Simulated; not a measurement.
# Energies of collinear orders in GdOCl

GdOCl, tetragonal, space group P4/nmm (No. 129), with a = 3.943 Å and c = 6.718 Å. Several collinear patterns were run to self-consistency, and a Heisenberg model was made from the exchange couplings of one of them. Level: LDA+U, with U = 7.8 eV on Gd f.

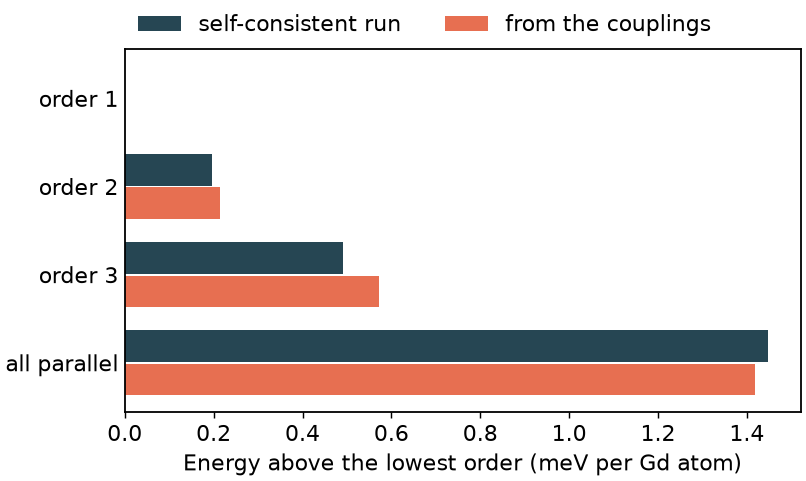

The table tells how many Gd neighbours at a given distance are antiparallel, for the strongest couplings that tell these orders apart (J in meV). Turning one neighbour from parallel to antiparallel adds 2J to the energy per atom. Other couplings, not listed, change the energies by up to 0.04 meV.

```
       order  of 4 at 3.61 Å (J = −0.18)  of 4 at 3.94 Å (J = −0.04)  of 4 at 5.22 Å (J = 0.03)  of 4 at 5.58 Å (J = −0.01)  self-consistent (meV)  from couplings (meV)
     order 1                           4                           0                          0                           0                   0.00                  0.00
     order 2                           4                           0                          4                           0                   0.20                  0.21
     order 3                           2                           2                          2                           4                   0.49                  0.57
all parallel                           0                           0                          0                           0                   1.45                  1.42
```

Of the four collinear orders, order 1 is lowest, 0.20 meV under order 2. By the couplings that comes mainly from the neighbours at 5.22 Å, of which 0 point the other way in order 1 and 4 in order 2. The parallel order costs the most, 1.45 meV. Other patterns weren't tried. The couplings, taken from small rotations in the lowest state, give these energies only roughly: they are off by up to 0.09 meV. Whether the real crystal orders in this way isn't compared here. The cell is a computed one from the Materials Project, not a measured one.

Run times and hardware (LDA+U, spin-polarised, GdClO, cutoff 420 eV), all on 4 threads of AMD EPYC 7B13 (Zen 3), shared host:

| run | atoms | k-mesh | runs | wall time |
| --- | --- | --- | --- | --- |
| SCF | 6 | 6×6×4 | 2 | 6.4 to 7.5 s each |
| SCF | 12 | 6×3×4 | 1 | 9.7 s |
| SCF | 12 | 6×6×2 | 1 | 6.4 s |
| SCF, exchange couplings and bands, from a saved state | 12 | 6×6×2 | 1 | 3.6 min |

Each time is that of one step. Some steps read the files of earlier runs, which need not all be listed here.
